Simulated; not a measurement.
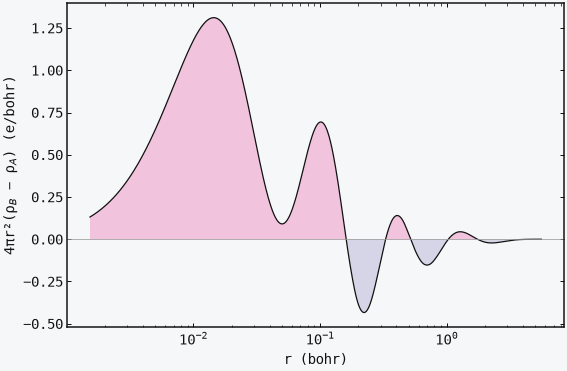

The arsenic ion As³⁺ in [Ar] 3d10 4s2 was computed with two values of the speed of light (atomic units): c = 102.777; c = 137.036. All numbers are computed, not measured: Dirac Kohn-Sham, LDA (Slater exchange, Perdew-Wang correlation), spin-unpolarised, spherical densities, point nucleus (the in-house radial solver).

The plot shows the radial density of run B less that of run A; on the logarithmic r axis, areas aren't charges.

Which run is A and which is B? Where does the charge move?

Answer. A is c = 137.036; B is c = 102.777. B holds 0.12 electrons more than A where the difference is positive (most at r = 0.014 bohr) and 0.12 electrons fewer where it is negative (most at r = 0.22 bohr), with no net change.

Cost: two timed runs behind this took 0.13 s of wall time each, on one thread (processor not recorded).
